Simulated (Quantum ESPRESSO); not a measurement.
# Collinear magnetic orders of FeAgO2 with Quantum ESPRESSO

A self-consistent run ends on one state, which hangs on the start. Several orders of FeAgO2 are started in Quantum ESPRESSO and their energies compared.

Method: LDA with U = 4.5 eV on Fe d (ortho-atomic projectors); plane waves with GBRV 1.5 LDA potentials, no spin-orbit coupling, in Quantum ESPRESSO 7.5.

The database entry behind the starting cell has ideal inner coordinates that were not refined, so it need not match the best structure at ambient conditions.

**1. The starting structure**

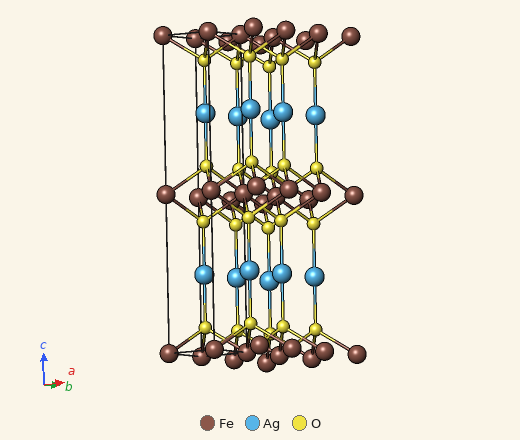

The cell as given, slightly off an axis (iron brown, silver blue, oxygen yellow). 2×3×1 cells are drawn. Bonds to atoms that aren't drawn are left out. Some periodic images of atoms are drawn too.

The cell comes from the Crystallography Open Database.

**2. Run 1, typed as ferro ++**

The signs are those of the starting moments on the seeded atoms, the atoms that are given a moment.

Input file pw.in:

```
&CONTROL
  calculation = 'scf'
  prefix = 'pwscf'
  outdir = './tmp'
  pseudo_dir = './pseudo'
  disk_io = 'nowf'
/
&SYSTEM
  ibrav = 0
  celldm(1) = 8
  nat = 8
  ntyp = 3
  ecutwfc = 40
  ecutrho = 280
  nbnd = 64
  occupations = 'smearing'
  smearing = 'fd'
  degauss = 0.00367493
  nspin = 2
  starting_magnetization(1) = 0.25
  starting_magnetization(2) = 0
  starting_magnetization(3) = 0
/
&ELECTRONS
  conv_thr = 1.6d-08
  electron_maxstep = 150
  mixing_beta = 0.3
/
ATOMIC_SPECIES
Fe     55.8450 fe_lda_v1.5.uspp.F.UPF
Ag    107.8682 ag_lda_v1.4.uspp.F.UPF
O      15.9990 o_lda_v1.2.uspp.F.UPF
CELL_PARAMETERS alat
   0.7178597115922    0.0000000000000    0.0000000000000
  -0.3589298557961    0.6216847465920    0.0000000000000
   0.0000000000000    0.0000000000000    2.9278944143421
ATOMIC_POSITIONS crystal
Fe      0.0000000000    0.0000000000    0.0000000000
Fe      0.0000000000    0.0000000000    0.5000000000
Ag      0.3333333333    0.6666666667    0.2500000000
Ag      0.6666666667    0.3333333333    0.7500000000
O       0.3333333333    0.6666666667    0.0833000000
O       0.6666666667    0.3333333333    0.5833000000
O       0.3333333333    0.6666666667    0.4167000000
O       0.6666666667    0.3333333333    0.9167000000
K_POINTS automatic
8 8 2 0 0 0
HUBBARD {ortho-atomic}
U Fe-3d 4.5000
```

Started as:

```sh
> OMP_NUM_THREADS=1 mpirun -n 4 pw.x -nk 4 -in pw.in > pw.out
```

The log of the run:

```text
Program PWSCF v.7.5 starts

     Message from routine setup:
     using ibrav=0 with symmetry is DISCOURAGED, use correct ibrav instead

     K-points division:     npool     =       4
     Subspace diagonalization in iterative solution of the eigenvalue problem:

     G-vector sticks info
     --------------------
     sticks:   dense  smooth     PW     G-vecs:    dense   smooth      PW
     Sum         649     367    109                53045    22877    3917

     Using Slab Decomposition

     bravais-lattice index     =            0
     lattice parameter (alat)  =       8.0000  a.u.
     unit-cell volume          =     669.0139 (a.u.)^3
     number of atoms/cell      =            8
     number of atomic types    =            3
     number of electrons       =        94.00
     number of Kohn-Sham states=           64
     kinetic-energy cutoff     =      40.0000  Ry
     charge density cutoff     =     280.0000  Ry
     scf convergence threshold =      1.6E-08
     mixing beta               =       0.3000
     number of iterations used =            8  plain     mixing
     Exchange-correlation= SLA  PZ   NOGX NOGC
                           (   1   1   0   0   0   0   0)
     Hubbard projectors: ortho-atomic
     Hubbard parameters of DFT+U (Dudarev formulation) in eV:
     U(Fe-3d) =  4.5000

     Internal variables: lda_plus_u =T, lda_plus_u_kind = 0

     Internal variables: orbital_resolved =F, hub_pot_fix =F, apply_U = F

     celldm(1)=   8.000000  celldm(2)=   0.000000  celldm(3)=   0.000000
     celldm(4)=   0.000000  celldm(5)=   0.000000  celldm(6)=   0.000000

     crystal axes: (cart. coord. in units of alat)
               a(1) = (   0.717860   0.000000   0.000000 )
               a(2) = (  -0.358930   0.621685   0.000000 )
               a(3) = (   0.000000   0.000000   2.927894 )

     reciprocal axes: (cart. coord. in units 2 pi/alat)
               b(1) = (  1.393030  0.804266 -0.000000 )
               b(2) = (  0.000000  1.608532  0.000000 )
               b(3) = (  0.000000 -0.000000  0.341542 )

     PseudoPot. # 1 for Fe read from file:
     fe_lda_v1.5.uspp.F.UPF
     Pseudo is Ultrasoft + core correction, Zval = 16.0
     Generated by new atomic code, or converted to UPF format
     Using radial grid of  861 points,  6 beta functions with:
                l(1) =   0
                l(2) =   0
                l(3) =   1
                l(4) =   1
                l(5) =   2
                l(6) =   2
     Q(r) pseudized with  8 coefficients,  rinner =    1.000   1.000   1.000
                                                       1.000   1.000

     PseudoPot. # 2 for Ag read from file:
     ag_lda_v1.4.uspp.F.UPF
     Pseudo is Ultrasoft + core correction, Zval = 19.0
     Generated by new atomic code, or converted to UPF format
     Using radial grid of  887 points,  6 beta functions with:
                l(1) =   0
                l(2) =   0
                l(3) =   1
                l(4) =   1
                l(5) =   2
                l(6) =   2
     Q(r) pseudized with  6 coefficients,  rinner =    1.300   1.300   1.300
                                                       1.300   1.300

     PseudoPot. # 3 for O  read from file:
     o_lda_v1.2.uspp.F.UPF
     Pseudo is Ultrasoft + core correction, Zval =  6.0
     Generated by new atomic code, or converted to UPF format
     Using radial grid of  737 points,  5 beta functions with:
                l(1) =   0
                l(2) =   0
                l(3) =   1
                l(4) =   1
                l(5) =   2
     Q(r) pseudized with  8 coefficients,  rinner =    0.900   0.900   0.900
                                                       0.900   0.900

     atomic species   valence    mass     pseudopotential
     Fe               16.00    55.84500     Fe( 1.00)
     Ag               19.00   107.86820     Ag( 1.00)
     O                 6.00    15.99900     O ( 1.00)

     Starting magnetic structure
     atomic species   magnetization
     Fe              0.250
     Ag              0.000
     O               0.000

     24 Sym. Ops., with inversion, found (12 have fractional translation)

   Cartesian axes

     site n.     atom                  positions (alat units)
         1        Fe     tau(   1) = (   0.0000000   0.0000000   0.0000000  )
         2        Fe     tau(   2) = (   0.0000000   0.0000000   1.4639472  )
         3        Ag     tau(   3) = (  -0.0000000   0.4144565   0.7319736  )
         4        Ag     tau(   4) = (   0.3589299   0.2072282   2.1959208  )
         5        O      tau(   5) = (  -0.0000000   0.4144565   0.2438936  )
         6        O      tau(   6) = (   0.3589299   0.2072282   1.7078408  )
         7        O      tau(   7) = (  -0.0000000   0.4144565   1.2200536  )
         8        O      tau(   8) = (   0.3589299   0.2072282   2.6840008  )

     number of k points=    20  Fermi-Dirac smearing, width (Ry)=  0.0037
                       cart. coord. in units 2pi/alat
        k(    1) = (   0.0000000   0.0000000   0.0000000), wk =   0.0078125
        k(    2) = (   0.0000000   0.0000000  -0.1707712), wk =   0.0078125
        k(    3) = (   0.0000000   0.2010665   0.0000000), wk =   0.0468750
        k(    4) = (   0.0000000   0.2010665  -0.1707712), wk =   0.0468750
        k(    5) = (   0.0000000   0.4021331   0.0000000), wk =   0.0468750
        [... 15 further k-points ...]

     Dense  grid:    53045 G-vectors     FFT dimensions: (  32,  32, 128)

     Smooth grid:    22877 G-vectors     FFT dimensions: (  24,  24,  96)

     Check: negative core charge=   -0.000026
     Generating pointlists ...
     new r_m :   0.1984 (alat units)  1.5869 (a.u.) for type    1
     new r_m :   0.2013 (alat units)  1.6107 (a.u.) for type    2
     new r_m :   0.1984 (alat units)  1.5869 (a.u.) for type    3

     Initial potential from superposition of free atoms

     starting charge      90.9999, renormalised to      94.0000

     STARTING HUBBARD OCCUPATIONS:

     =================== HUBBARD OCCUPATIONS ===================
     ------------------------ ATOM    1 ------------------------
     Tr[ns(  1)] (up, down, total) =   5.00000  0.00000  5.00000
     Atomic magnetic moment for atom   1 =   5.00000
     [... lines left out ...]
     ------------------------ ATOM    2 ------------------------
     Tr[ns(  2)] (up, down, total) =   5.00000  0.00000  5.00000
     Atomic magnetic moment for atom   2 =   5.00000
     [... lines left out ...]
     Number of occupied Hubbard levels =   10.0000

     Atomic wfc used for Hubbard projectors are orthogonalized

     Starting wfcs are   68 randomized atomic wfcs

     Self-consistent Calculation

     iteration #  1     ecut=    40.00 Ry     beta= 0.30
     Davidson diagonalization with overlap
     ethr =  1.00E-02,  avg # of iterations =  4.2

     =================== HUBBARD OCCUPATIONS ===================
     ------------------------ ATOM    1 ------------------------
     Tr[ns(  1)] (up, down, total) =   4.95905  4.69021  9.64926
     Atomic magnetic moment for atom   1 =   0.26883
     [... lines left out ...]
     ------------------------ ATOM    2 ------------------------
     Tr[ns(  2)] (up, down, total) =   4.95905  4.69021  9.64926
     Atomic magnetic moment for atom   2 =   0.26883
     [... lines left out ...]
     Number of occupied Hubbard levels =   19.2985

     total energy              =   -1187.24197275 Ry
     estimated scf accuracy    <      79.51259993 Ry

     total magnetization       =     0.52 Bohr mag/cell
     absolute magnetization    =     1.34 Bohr mag/cell

     iteration #  2     ecut=    40.00 Ry     beta= 0.30
     Davidson diagonalization with overlap
     ethr =  1.00E-02,  avg # of iterations =  4.4

     total energy              =   -1212.10676426 Ry
     estimated scf accuracy    <     189.64631983 Ry

     total magnetization       =     0.29 Bohr mag/cell
     absolute magnetization    =     0.39 Bohr mag/cell

     iteration #  3     ecut=    40.00 Ry     beta= 0.30
     Davidson diagonalization with overlap
     ethr =  1.00E-02,  avg # of iterations =  4.8

     total energy              =   -1219.62980036 Ry
     estimated scf accuracy    <      17.43862995 Ry

     total magnetization       =     6.00 Bohr mag/cell
     absolute magnetization    =     6.16 Bohr mag/cell

     [... further iterations left out ...]

     iteration # 16     ecut=    40.00 Ry     beta= 0.30
     Davidson diagonalization with overlap
     ethr =  2.42E-07,  avg # of iterations =  1.6

     total energy              =   -1220.78607035 Ry
     estimated scf accuracy    <       0.00001934 Ry

     total magnetization       =    10.00 Bohr mag/cell
     absolute magnetization    =    10.00 Bohr mag/cell

     iteration # 17     ecut=    40.00 Ry     beta= 0.30
     Davidson diagonalization with overlap
     ethr =  2.06E-08,  avg # of iterations =  1.5

     total energy              =   -1220.78607169 Ry
     estimated scf accuracy    <       0.00000322 Ry

     total magnetization       =    10.00 Bohr mag/cell
     absolute magnetization    =    10.00 Bohr mag/cell

     iteration # 18     ecut=    40.00 Ry     beta= 0.30
     Davidson diagonalization with overlap
     ethr =  3.43E-09,  avg # of iterations =  1.3

     total energy              =   -1220.78607205 Ry
     estimated scf accuracy    <       0.00000019 Ry

     total magnetization       =    10.00 Bohr mag/cell
     absolute magnetization    =    10.00 Bohr mag/cell

     iteration # 19     ecut=    40.00 Ry     beta= 0.30
     Davidson diagonalization with overlap
     ethr =  2.00E-10,  avg # of iterations =  2.0

     Magnetic moment per site  (integrated on atomic sphere of radius R)
     atom   1 (R=0.198)  charge= 13.0782  magn=  3.9684
     atom   2 (R=0.198)  charge= 13.0782  magn=  3.9684
     atom   3 (R=0.201)  charge= 15.3273  magn=  0.0408
     atom   4 (R=0.201)  charge= 15.3273  magn=  0.0408
     atom   5 (R=0.198)  charge=  5.5562  magn=  0.2899
     atom   6 (R=0.198)  charge=  5.5562  magn=  0.2899
     atom   7 (R=0.198)  charge=  5.5562  magn=  0.2899
     atom   8 (R=0.198)  charge=  5.5562  magn=  0.2899

     End of self-consistent calculation

     =================== HUBBARD OCCUPATIONS ===================
     ------------------------ ATOM    1 ------------------------
     Tr[ns(  1)] (up, down, total) =   4.97885  0.73141  5.71027
     Atomic magnetic moment for atom   1 =   4.24744
     [... lines left out ...]
     ------------------------ ATOM    2 ------------------------
     Tr[ns(  2)] (up, down, total) =   4.97885  0.73141  5.71027
     Atomic magnetic moment for atom   2 =   4.24744
     [... lines left out ...]
     Number of occupied Hubbard levels =   11.4205

     [... lines left out ...]
     the Fermi energy is    11.7906 ev

!    total energy              =   -1220.78607208 Ry
     estimated scf accuracy    <       0.00000001 Ry
     smearing contrib. (-TS)   =      -0.00000026 Ry
     internal energy E=F+TS    =   -1220.78607182 Ry

     The total energy is F=E-TS. E is the sum of the following terms:
     one-electron contribution =    -637.31250146 Ry
     hartree contribution      =     359.96206824 Ry
     xc contribution           =    -143.45559450 Ry
     ewald contribution        =    -800.17791989 Ry
     Hubbard energy            =       0.19787578 Ry

     total magnetization       =    10.00 Bohr mag/cell
     absolute magnetization    =    10.00 Bohr mag/cell

     convergence has been achieved in  19 iterations

=------------------------------------------------------------------------------=
   JOB DONE.
=------------------------------------------------------------------------------=
```

Wall time 52 s (4 MPI ranks of Intel Xeon Platinum 8375C at 2.90GHz (Ice Lake), shared host); peak memory 0.63 GiB; 3.5 min of CPU time.

Spin moment in the atom's sphere by atom:

```csv
atom,spin moment in the atom's sphere (μB)
Fe1,3.97
Fe2,3.97
Ag3,0.04
Ag4,0.04
O5,0.29
O6,0.29
O7,0.29
O8,0.29
```

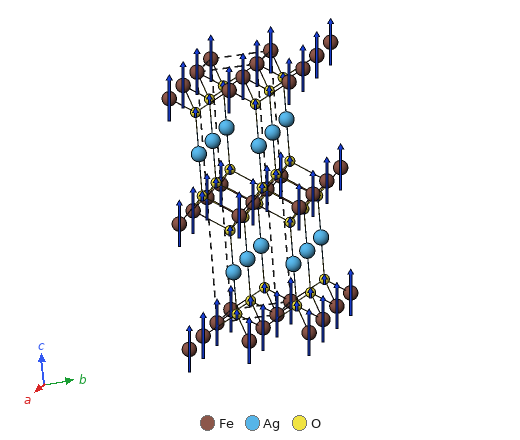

Spin moment in the atom's sphere as arrows, the longest 3.97 μB. Up and down stand for the sign. Arrows give size and sign along the axis of quantisation, drawn up and down the page. Each arrow also spans its atom, so small moments look longer than they are. Bonds to atoms that aren't drawn are left out. 3×2×1 cells are drawn. Some periodic images of atoms are drawn too.

Numbers from this step:

```
smearing term TS       : 3.48e-6 eV
magnetization          : 10 μB
absolute magnetization : 10.00 μB
final state            : ferromagnetic
```

(Continued in part 2 of 3.)

[Logs and program files are shortened in this print: banners, set-up blocks, solver, clock and traceback lines can be left out without a mark of their own.]

[Logs are printed without paths, hosts, clocks, repeated set-up lines and the standing remarks that a program may print on its own settings, such as how far it seeks lower states.]

[Hosts, paths, dates, database ids (printed as entryN), source tags and the programs' standing remarks are cut or masked in the printed files.]

[Where a cell is said to come from a database of computed structures, the database is the Materials Project.]
